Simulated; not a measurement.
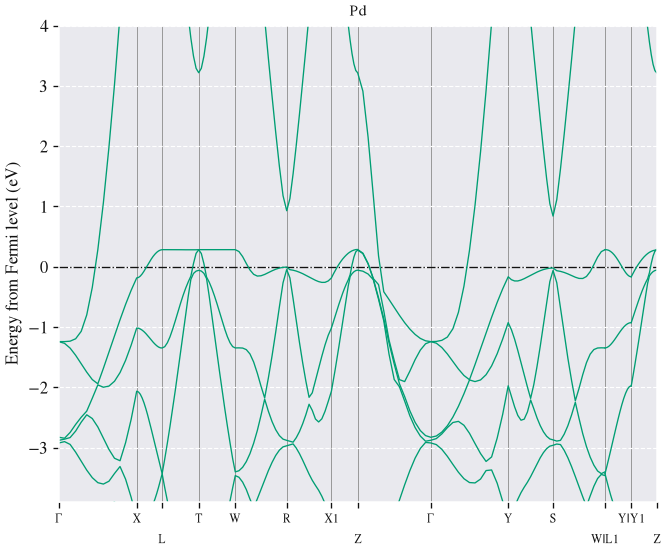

Band structure. Energies are counted from the Fermi level.

Calculation on Pd, space group Immm, 1 atom in the primitive cell; a = 2.75 Å, b = 2.75 Å, c = 2.74 Å, α = 60.17°, β = 60.17°, γ = 60.33°.

Method: PBEsol, built-in PAW, no spin polarisation, no spin-orbit coupling, 10×10×10 k mesh, 420 eV cutoff, Fermi-Dirac smearing of 0.05 eV.

Is there a gap at the Fermi level?

A metal: 3 bands cross the Fermi level along this path.

The PAW data sets were made with another functional. With so many states at the Fermi level a magnetic or distorted state may lie lower. The k mesh is thin for a metal, so its Fermi level is uncertain. The cell is under a strain of −1 % (shear). In reduced coordinates of the cell that was run, X is (−0.374, −0.374, −0.748), L is (−0.497, −0.25, −0.748), T is (−0.5, 0, −0.5), W is (−0.25, 0.25, −0.5), R is (0, 0, −0.5), X1 is (0.374, 0.374, −0.252), Z is (0.5, 0.5, 0), Y is (−0.376, 0.376, 0), S is (0, 0.5, 0), L1 is (−0.503, 0.25, −0.252) and Y1 is (0.376, 0.624, 0).

Cost: the PBEsol band structure behind this took 2 s on 2 threads of Arm Neoverse V1, with a peak memory of 0.28 GiB. Launch command: `dft run input.yaml --threads 2 --pin off --max-ram 5632MiB --backend cpu --events-out ev --progress --plain --runs-dir out`. The host was shared, and the program was a development build.
